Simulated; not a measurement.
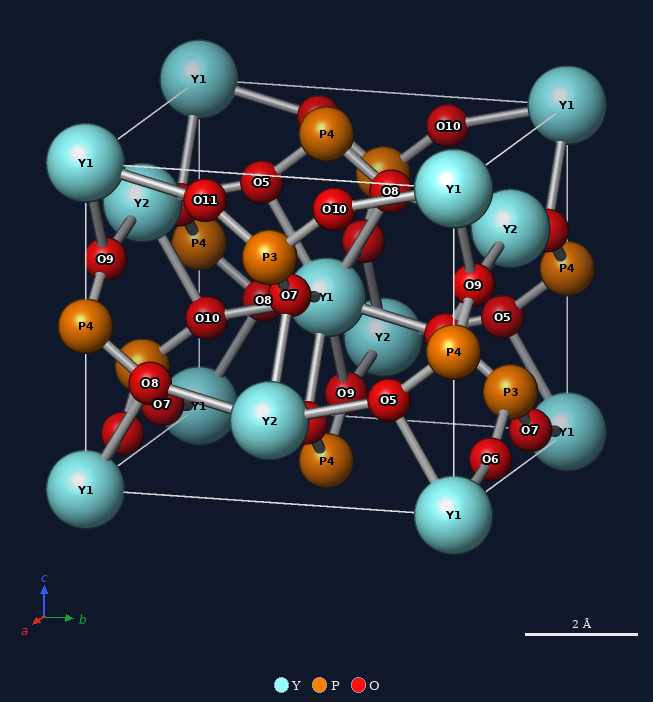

*The structure as given in the input (ball-and-stick view of the cell 2 times as large as that of the calculation, set on its symmetry axes, seen slightly off an axis; atoms are numbered from 1 in the order of the input).*

**Single-point calculation, with input and output: YPO$_{4}$**

The run: single-point calculation of YPO$_{4}$ (12 atoms in the cell). Method and program: DFT, PBEsol, dispersion d3bj, plane waves, PAW, spin-polarised.

The structure derives from a Materials Project entry. Figures and captions count atoms from 1; the log counts them from 0 in places.

Output:
```
Engine: dft, aarch64-unknown-linux-gnu
Pseudopotentials: kind: paw
Pseudopotential: Y, paw, valence charge 11, recommended cutoff 420 eV (normal), Y.paw
Pseudopotential: P, paw, valence charge 5, recommended cutoff 420 eV (normal), P.paw
Pseudopotential: O, paw, valence charge 6, recommended cutoff 420 eV (normal), O.paw
Functional definition: PBEsol
  exchange = pbesol_x
  correlation = pbesol_c
Crystal: 12 atoms, lattice volume = 142.519 Å³
Basis set: ecut = 420 eV, 2783 PW (Γ), exchange–correlation on 80×80×80 points (8 copies of the dense FFT grid, shifted against one another)
Bands: 54, of which v1, the nominal top of the filled ones, is band 40 counted from 1 (39 counted from 0)
Symmetry: 16 space group operations
Space group: I41/amd (ITA 141), of the structure as read, at distance tolerance 5.2e-5 Å
Magnetic group: BNS 141.551 (UNI 1211), of the structure as read, at distance tolerance 5.2e-5 Å
k-points: 30 of 216
Non-local potential: Y, projectors of the file, l = 0: 3, l = 1: 2, l = 2: 2, l = 3: 1
Non-local potential: P, projectors of the file, l = 0: 2, l = 1: 2, l = 2: 2
Non-local potential: O, projectors of the file, l = 0: 2, l = 1: 2, l = 2: 1
PAW form: soft (Blöchl's): semilocal exchange-correlation on the pseudo side does not see the compensation charge
PAW frozen core: Y, regenerated for the run's functional, and the local potential with it (the file was generated under x = pbe(κ = 0.804, μ = 0.2195149727645171), c = pbe(β = 0.06672455060314922))
PAW frozen core: P, regenerated for the run's functional, and the local potential with it (the file was generated under x = pbe(κ = 0.804, μ = 0.2195149727645171), c = pbe(β = 0.06672455060314922))
PAW frozen core: O, regenerated for the run's functional, and the local potential with it (the file was generated under x = pbe(κ = 0.804, μ = 0.2195149727645171), c = pbe(β = 0.06672455060314922))
PAW one-centre angular grid: Y, 590 points (default); XC on 64 Gauss nodes
PAW one-centre angular grid: P, 110 points (default); XC on 64 Gauss nodes
PAW one-centre angular grid: O, 110 points (default); XC on 64 Gauss nodes
Initial density: superposition of atomic densities (chi_scale 0.3, normalization cell, long waves kept (reshape's long-wave potential 0.04 eV rms))
Starting moments: Σ|m| = 2.4 μB on 12 of 12 sites
Initial wavefunctions: pseudopotential atomic-orbital guess
Functional: x = pbesol(κ = 0.804, μ = 0.12345679012345678), c = pbesol(β = 0.046)
SCF iter   1: F=—  HF=-13606.836141 eV  |F-HF|=—  |Δ(HF+E_count)|=         —  Δρ=1.50e-1 (↑1.50e-1 ↓1.32e-1)  dr2=2.14e2  dr2_m=3.10e-1  M=0.009 μB ∫|m|=0.124 μB  β_m=0.30  ethr=3.10e-3  ⟨swp⟩=8.2  Hψ=15304  notcnv=0  defer=8
Mixer restart at iter 1: flushing history
preconditioner: auto → Resta (q_TF=auto, 2.478 Å⁻¹)  ε∞=6.1  [insulator: Δε(μ)=0.047 eV  Ē_g=11.045 eV  σ=0.020 eV  W_gap=0.75  n_scr=42 (ndim 8)  ℏωp=24.9 eV  f_vac=0.000  D(μ)=0.43/eV (n_scr^D=0)  ε∞_Penn≈6.1]
spin=Collinear: Resta preconditioning applied to the charge; magnetization (m = ρ↑ − ρ↓) channel mixes plain (no charge-response kernel on spin).
SCF iter   2: F=—  HF=-13570.674784 eV  |F-HF|=—  |Δ(HF+E_count)|=    3.62e1  Δρ=6.89e-2 (↑6.89e-2 ↓6.02e-2)  dr2=6.12e1  dr2_m=1.58e-1  M=0.000 μB ∫|m|=0.094 μB  β_m=0.44  ethr=3.10e-3  ⟨swp⟩=4.3  Hψ=7778  notcnv=0  defer=443
SCF iter   3: F=—  HF=-13565.943656 eV  |F-HF|=—  |Δ(HF+E_count)|=    4.73e0  Δρ=2.25e-2 (↑1.76e-2 ↓2.25e-2)  dr2=2.75e0  dr2_m=1.94e-2  M=0.000 μB ∫|m|=0.043 μB  β_m=0.63  ethr=3.10e-3  ⟨swp⟩=6.3  Hψ=7955  notcnv=0  defer=445
SCF iter   4: F=—  HF=-13575.502716 eV  |F-HF|=—  |Δ(HF+E_count)|=    9.56e0  Δρ=6.60e-3 (↑6.21e-3 ↓6.60e-3)  dr2=2.89e-1  dr2_m=4.40e-4  M=0.000 μB ∫|m|=0.013 μB  β_m=0.82  ethr=3.10e-3  ⟨swp⟩=4.3  Hψ=6659  notcnv=0  defer=446
SCF iter   5: F=—  HF=-13576.000969 eV  |F-HF|=—  |Δ(HF+E_count)|=   4.98e-1  Δρ=2.57e-3 (↑2.39e-3 ↓2.57e-3)  dr2=4.64e-2  dr2_m=2.14e-5  M=0.000 μB ∫|m|=0.003 μB  β_m=0.88  ethr=3.61e-4  ⟨swp⟩=4.7  Hψ=6641  notcnv=0  defer=446
SCF iter   6: F=—  HF=-13576.014311 eV  |F-HF|=—  |Δ(HF+E_count)|=   1.33e-2  Δρ=6.98e-4 (↑6.98e-4 ↓6.92e-4)  dr2=1.63e-3  dr2_m=7.07e-8  M=0.000 μB ∫|m|=0.000 μB  β_m=0.94  ethr=5.80e-5  ⟨swp⟩=4.7  Hψ=6058  notcnv=0  defer=447
SCF iter   7: F=—  HF=-13576.016632 eV  |F-HF|=—  |Δ(HF+E_count)|=   2.32e-3  Δρ=1.41e-4 (↑1.40e-4 ↓1.41e-4)  dr2=2.41e-4  dr2_m=1.10e-8  M=0.000 μB ∫|m|=0.000 μB  β_m=0.97  ethr=2.04e-6  ⟨swp⟩=2.3  Hψ=5355  notcnv=0  defer=446
SCF iter   8: F=—  HF=-13576.016699 eV  |F-HF|=—  |Δ(HF+E_count)|=   6.67e-5  Δρ=7.74e-5 (↑7.39e-5 ↓7.74e-5)  dr2=5.46e-5  dr2_m=1.50e-8  M=0.000 μB ∫|m|=0.000 μB  β_m=0.99  ethr=3.02e-7  ⟨swp⟩=3.0  Hψ=5967  notcnv=0  defer=446
SCF iter   9: F=—  HF=-13576.016724 eV  |F-HF|=—  |Δ(HF+E_count)|=   2.50e-5  Δρ=1.29e-5 (↑1.26e-5 ↓1.29e-5)  dr2=8.93e-7  dr2_m=3.88e-10  M=0.000 μB ∫|m|=0.000 μB  β_m=0.99  ethr=6.83e-8  ⟨swp⟩=2.0  Hψ=5096  notcnv=0  defer=446
SCF iter  10: F=—  HF=-13576.016723 eV  |F-HF|=—  |Δ(HF+E_count)|=   3.08e-7  Δρ=2.13e-6 (↑2.13e-6 ↓2.11e-6)  dr2=1.95e-8  dr2_m=3.06e-12  M=0.000 μB ∫|m|=0.000 μB  β_m=1.00  ethr=1.12e-9  ⟨swp⟩=2.0  Hψ=5793  notcnv=0  defer=446
iter 11 met the thresholds in force, and the SCF goes on: an eigenvalue changes by 0.10 meV, over its tolerance of 0.06 meV (output.eigenvalues, Limitations)
SCF iter  11: F=-13576.016723 eV  HF=-13576.016723 eV  |F-HF|=5.95e-9  |Δ(HF+E_count)|=   4.04e-9  Δρ=1.03e-6 (↑1.01e-6 ↓1.03e-6)  dr2=8.02e-9  dr2_m=1.30e-12  M=0.000 μB ∫|m|=0.000 μB  β_m=1.00  ethr=2.44e-11  ⟨swp⟩=15.3  Hψ=22228  notcnv=0
SCF iter  12: F=-13576.016723 eV  HF=-13576.016723 eV  |F-HF|=0.00e0  |Δ(HF+E_count)|=   1.65e-9  Δρ=1.01e-7 (↑1.01e-7 ↓1.01e-7)  dr2=1.02e-10  dr2_m=9.98e-15  M=0.000 μB ∫|m|=0.000 μB  ethr=1.00e-11  ⟨swp⟩=1.2  Hψ=8271  notcnv=0
SCF 1 converged in 12 iterations: F = -13576.016723 eV  dr2 = 1.02e-10
  greatest PAW one-centre occupation: 0.993 electrons in one spin orbital (limit 2), on the Y atom at site 1 (counted from 0), in its partial waves of l = 0
```

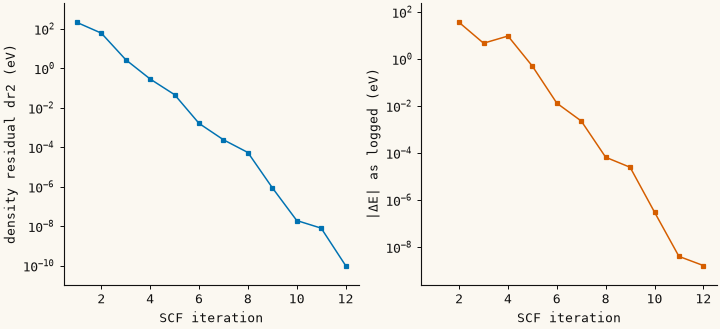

*Convergence of the self-consistent field: density residual dr2 and size of the energy change against the SCF iteration.*

The residual falls at every step.

```
WARN: the starting moments were not kept: the SCF closed with an absolute magnetisation of 1.3e-7 μB, where they sum to 2.4 μB in size (12 sites). That is at most 0.1 of that sum. Measured as dr2_m measures the in/out step, that magnetisation stands 1.7e-15 eV from none, at or under the dr2_threshold of 1.0e-7 eV: it is no larger than a step whose dr2_m would equal this threshold. The system may hold no moment; this SCF shows only that its start led to no more than that. To try another start: raise the starting moments (crystal.atoms[].spin, magnetization.per_species, magnetization.initial_magnetization, or on a non-collinear deck that types none of these the spinor_matrix: blocks that start its atoms; where the total moment is fixed, keep their sum and leave initial_magnetization as it is; typed ones take the place of any that the run laid by itself, positive ones on a crystal's lanthanoids without a Hubbard term where scf.initial_density.shell_occupations: [] is typed) or, if the notice of its spin-set hold's release reads "site moments contracting" or "site moments show no strong build", lengthen the hold (scf.mixing.spin_hold: { on: { confirm: 4 } }). Each may lead to a state that holds a moment. A second SCF, from the converged charge density, with the starting moments and any scf.initial_density.shell_occupations laid on it anew, would have followed, and was not run: the deck does not ask for one (magnetization.retry_lost_moments is false, the default). To let it run, set magnetization.retry_lost_moments: true and run the deck again, where that key's refused combinations let it; where memory then withholds it, that run's warning says so.
SCF converged after 12 iterations
an eigenvalue changed by more than its tolerance at an iteration that met the thresholds in force, so the SCF went on 1 time: the last check found none over its tolerance
Magnetization: 0.0000 μB (40.0000 up, 40.0000 down)
Absolute magnetization: 0.0000 μB (∫|ρ↑−ρ↓|, with the PAW one-centre terms)
Spin contamination: 0.0000 ħ² per cell (⟨S²⟩ above its minimum at these occupations)
Per-site moments (μB) at R_I (Å): [(-5.784344275918262e-10, 0.9485429033102496), (-5.784345546272487e-10, 0.9485429033102496), (-3.2781359083701678e-9, 0.6387639933091386), (-3.2781359594167225e-9, 0.6387639933091387), (7.4339608290323575e-9, 0.6387639933091387), (7.433960779281844e-9, 0.6387639933091387), (7.433960872469175e-9, 0.6387639933091391), (7.433960736776704e-9, 0.6387639933091389), (7.4339607916262196e-9, 0.6387639933091387), (7.433960812269352e-9, 0.6387639933091389), (7.433960847938433e-9, 0.6387639933091386), (7.433960788456721e-9, 0.6387639933091389)]
Free energy (F): -13576.016723 eV
Harris-Foulkes:  -13576.016723 eV  (|F-HF|=0.00e0)
Internal energy: -13576.016723 eV  (E = F + TS)
E sigma→0 (E₀):  -13576.016723 eV
Fermi energy:    9.683010 eV
--- Per-component energies (eV) ---
  E_band       = -296.280419
  E_kinetic    = 2187.005437
  E_local      = -4230.227963  (includes V_loc(G=0)·N_el)
  E_nonlocal   = 549.912944
  E_hartree    = 1445.374921
  E_xc         = -1058.569321
  E_vxc        = -1279.090468  (∫ρ·V_xc dr)
  E_paw        = -7877.516568  (= ΣΔE_a)
  E_vpaw       = -414.650234  (= ΣTr[D̂ρ^β])
  E_aug_tail   = 0.020152  (compensation charges beyond the density's cutoff)
  E_ewald      = -4590.656162
  E_disp       = -2.032204  (pairwise vdW)
  E_core_change = 0.672041  (= ΣΔE_core)
  E_smearing   = -0.000000  (= −TS)
  E_closure    = 0.000000  (closes the sum)
  Σ components = -13576.016723   (vs F -13576.016723, Δ=0.00e0)
--- Forces (eV/Å), atoms counted from 1 ---
  atom   1  Y      0.00000000     0.00000000     0.00000000
  atom   2  Y      0.00000000     0.00000000     0.00000000
  atom   3  P      0.00000000     0.00000000     0.00000000
  atom   4  P      0.00000000    -0.00000000     0.00000000
  atom   5  O     -0.00000000    -0.00289290    -0.00193157
  atom   6  O      0.00289290     0.00000000    -0.00193157
  atom   7  O     -0.00289290    -0.00000000    -0.00193157
  atom   8  O     -0.00000000     0.00289290    -0.00193157
  atom   9  O     -0.00289290     0.00000000     0.00193157
  atom  10  O     -0.00000000     0.00289290     0.00193157
  atom  11  O      0.00000000    -0.00289290     0.00193157
  atom  12  O      0.00289290     0.00000000     0.00193157
  max |Σ_I F_I| component: 4.55e-18 eV/Å
--- Stress (GPa, compression-positive) ---
       -2.273398       0.000000       0.000000
        0.000000      -2.273398      -0.000000
        0.000000      -0.000000      -2.313111
  P = ⅓ Tr σ = -2.2866 GPa (-22.866 kbar)
--- Band table (eV; the first three rows and the last of 60) ---
  k-point 0 ↑: bands = ["-32.9598", "-32.9218", "-13.7705", "-13.6492", "-13.6492", "-13.6091", "-13.4636", "-13.1628", "-13.0606", "-13.0606", "-10.5949", "-10.5212", "-10.5212", "-10.2234", "-10.0379", "-10.0379", "-1.4447", "-0.3532", "0.8550", "1.2635", "1.2635", "1.7305", "2.2666", "2.2666", "2.8348", "3.1106", "3.8134", "3.8609", "4.0510", "4.0510", "5.2492", "5.2492", "5.4709", "5.6162", "5.9620", "5.9620", "6.1742", "6.1742", "6.1898", "6.6990", "12.7653", "12.9709", "13.7480", "14.0315", "14.0526", "14.0526", "14.1565", "14.1565", "14.6675", "14.7272", "15.5987", "16.5908", "16.5908", "16.6598"]
  k-point 1 ↑: bands = ["-32.9572", "-32.9243", "-13.8303", "-13.7410", "-13.7192", "-13.5474", "-13.5277", "-13.0260", "-13.0210", "-12.8997", "-10.6491", "-10.5747", "-10.4249", "-10.2693", "-10.1344", "-10.0545", "-1.2747", "-0.2861", "0.9838", "1.2015", "1.2320", "1.8946", "2.0923", "2.1161", "2.9454", "3.2209", "3.7594", "3.9819", "3.9900", "4.0527", "5.1219", "5.2497", "5.4175", "5.5376", "5.8406", "5.8623", "6.1425", "6.1558", "6.1932", "6.6097", "12.8202", "13.0608", "13.5445", "13.8947", "13.9519", "14.0327", "14.0987", "14.4645", "14.8976", "15.1568", "15.7447", "16.4869", "16.5313", "16.6017"]
  k-point 2 ↑: bands = ["-32.9503", "-32.9312", "-13.8632", "-13.8585", "-13.8566", "-13.6942", "-13.3303", "-13.0295", "-12.7728", "-12.6651", "-10.6565", "-10.6406", "-10.3896", "-10.3705", "-10.2988", "-10.1055", "-0.8448", "-0.1994", "1.2007", "1.2201", "1.3269", "1.7446", "1.7480", "2.0141", "3.1604", "3.4935", "3.5336", "3.9740", "4.2621", "4.3026", "4.6440", "5.0954", "5.1829", "5.3255", "5.7802", "5.8256", "6.0527", "6.0876", "6.1848", "6.4022", "12.6672", "13.0704", "13.6113", "13.8112", "13.8716", "14.0430", "14.3643", "14.9167", "15.1563", "15.8055", "15.8286", "16.3795", "16.6397", "16.6926"]
  k-point 29 ↓: bands = ["-32.9407", "-32.9407", "-13.7364", "-13.7364", "-13.6941", "-13.6941", "-13.2548", "-13.2548", "-13.0354", "-13.0354", "-10.4562", "-10.4562", "-10.4335", "-10.4335", "-10.0865", "-10.0865", "-0.8978", "-0.8978", "1.2865", "1.2865", "1.6097", "1.6097", "2.1860", "2.1860", "3.3026", "3.3026", "3.7527", "3.7527", "4.6360", "4.6360", "4.8317", "4.8317", "5.4304", "5.4304", "5.6271", "5.6271", "5.6409", "5.6409", "6.0236", "6.0236", "13.5276", "13.5276", "13.8935", "13.8935", "14.2958", "14.2958", "14.3983", "14.3983", "14.6498", "14.6498", "16.2299", "16.2299", "17.4603", "17.4603"]
```

The run was set up as follows.

Input file:
```yaml
crystal:
  lattice:
    - [-3.4458656006, 3.4458656006, 3.0006594938]
    - [3.4458656006, -3.4458656006, 3.0006594938]
    - [3.4458656006, 3.4458656006, -3.0006594938]
  atoms:
    - { symbol: "Y", position: [0.0, 0.0, 0.0], spin: 0.2 }
    - { symbol: "Y", position: [0.75, 0.25, 0.5], spin: 0.2 }
    - { symbol: P, position: [0.25, 0.75, 0.5], spin: 0.2 }
    - { symbol: P, position: [0.5, 0.5, 0.0], spin: 0.2 }
    - { symbol: O, position: [0.1633366716, 0.3387499374, 0.8245867341], spin: 0.2 }
    - { symbol: O, position: [0.0887499374, 0.7641632033, 0.6754132659], spin: 0.2 }
    - { symbol: O, position: [0.0887499374, 0.4133366716, 0.3245867341], spin: 0.2 }
    - { symbol: O, position: [0.5141632033, 0.3387499374, 0.1754132659], spin: 0.2 }
    - { symbol: O, position: [0.6612500626, 0.4858367967, 0.8245867341], spin: 0.2 }
    - { symbol: O, position: [0.5866633284, 0.9112500626, 0.6754132659], spin: 0.2 }
    - { symbol: O, position: [0.2358367967, 0.9112500626, 0.3245867341], spin: 0.2 }
    - { symbol: O, position: [0.6612500626, 0.8366633284, 0.1754132659], spin: 0.2 }
basis:
  ecutwfc: 420
kpoints:
  mp_grid: { grid: [6, 6, 6] }
hamiltonian:
  xc: pbesol
  dispersion: d3bj
scf:
  occupations: { method: gaussian, width: 0.02 }
  initial_density: { chi_scale: 0.3 }
output:
  forces: true
  eigenvalues: true
  stress: true
magnetization:
  spin_polarized: true
```

Command:
```bash
dft run input.yaml --threads 8 --pin off --max-ram 14336MiB --backend cpu --events-out ev --progress --plain --runs-dir out
```

Key numbers:

```json
{"quantity": "outcome", "value": "converged"}
{"quantity": "space group (tolerance 0.01 Å)", "value": "I4₁/amd (141)"}
{"quantity": "electrons treated", "value": "80"}
{"quantity": "free energy", "value": "−13576.0167 eV"}
{"quantity": "Fermi energy", "value": "9.683 eV"}
{"quantity": "gap on the k-point mesh", "value": "5.97 eV"}
{"quantity": "net moment of the cell", "value": "0.00 μB"}
{"quantity": "integrated absolute moment", "value": "0.00 μB"}
{"quantity": "pressure", "value": "−2.29 GPa"}
{"quantity": "largest force (length of the vector)", "value": "0.003 eV/Å"}
{"quantity": "hardware", "value": "8 threads of Arm Neoverse V2, 24 GiB of memory available, shared host"}
{"quantity": "wall time", "value": "6.8 s (CPU time 52 s)"}
{"quantity": "peak memory", "value": "0.93 GiB"}
```

Notes:

Settings chosen away from the usual ones: scf.initial_density.chi_scale set to 0.3; hamiltonian.dispersion set to d3bj; magnetization set to {"spin_polarized": true}. The program warns: some starting moments were not kept.
